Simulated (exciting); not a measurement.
# The Be K absorption edge of Be₃N₂ from the Bethe–Salpeter equation

Be₃N₂ in the hexagonal space group P6₃/mmc, a = 2.842 Å and c = 9.747 Å. The absorbing Be atom has three N at 1.64 Å as nearest neighbours. The Be K edge comes from the Bethe–Salpeter equation on LDA bands in exciting, an all-electron program, with 25 empty bands on 6 × 6 × 1 k-points and a Lorentzian half width of 0.45 eV. The curves differ in how much of the interaction between the excited electron and the core hole they keep.

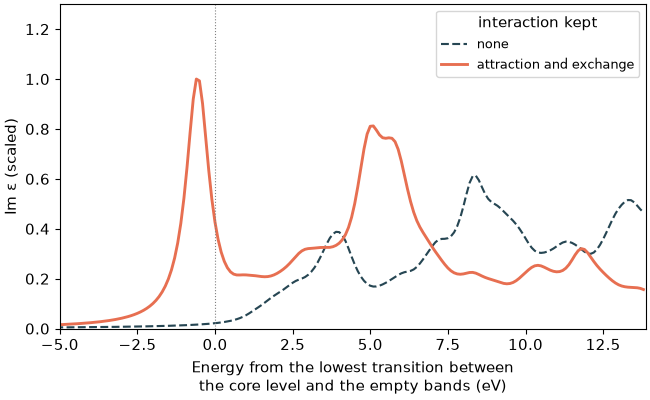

In the range drawn the curve without any interaction is highest at 8.4 eV, the one with the full interaction at −0.6 eV. Of the absorption drawn, the part below 3 eV rises from 8 to 34 %: the attraction between the electron and the hole moves weight down. The maximum at −0.6 eV lies under the onset: there the electron is bound to the core hole. On 36 k-points such energies aren't converged. Small wiggles at higher energy come partly from the coarse mesh. Absolute edge energies aren't given, since Kohn–Sham levels miss them by far. The crystal has two inequivalent Be sites; this is one of them. Whether Be₃N₂ takes this structure at room conditions isn't tested here.

Values given without a source come from calculations.

Measured cost of the runs behind these results (exciting, LDA, LAPW, Be3N2, 10 atoms), on shared hosts:

| run | k-mesh | empty bands | hardware | wall time |
| --- | --- | --- | --- | --- |
| SCF | 6×6×2 | – | 2 MPI ranks of Arm Neoverse V2 | 94 s |
| core-level BSE, from stored matrix elements | 6×6×1 | 25 | 2 MPI ranks of Arm Neoverse V2 | 9.3 min |
| independent-particle core spectrum, from stored matrix elements | 6×6×1 | 25 | 2 threads of Arm Neoverse V2 | 1.5 s |

Each time is that of one step. Some steps read the files of earlier runs, which need not all be listed here.
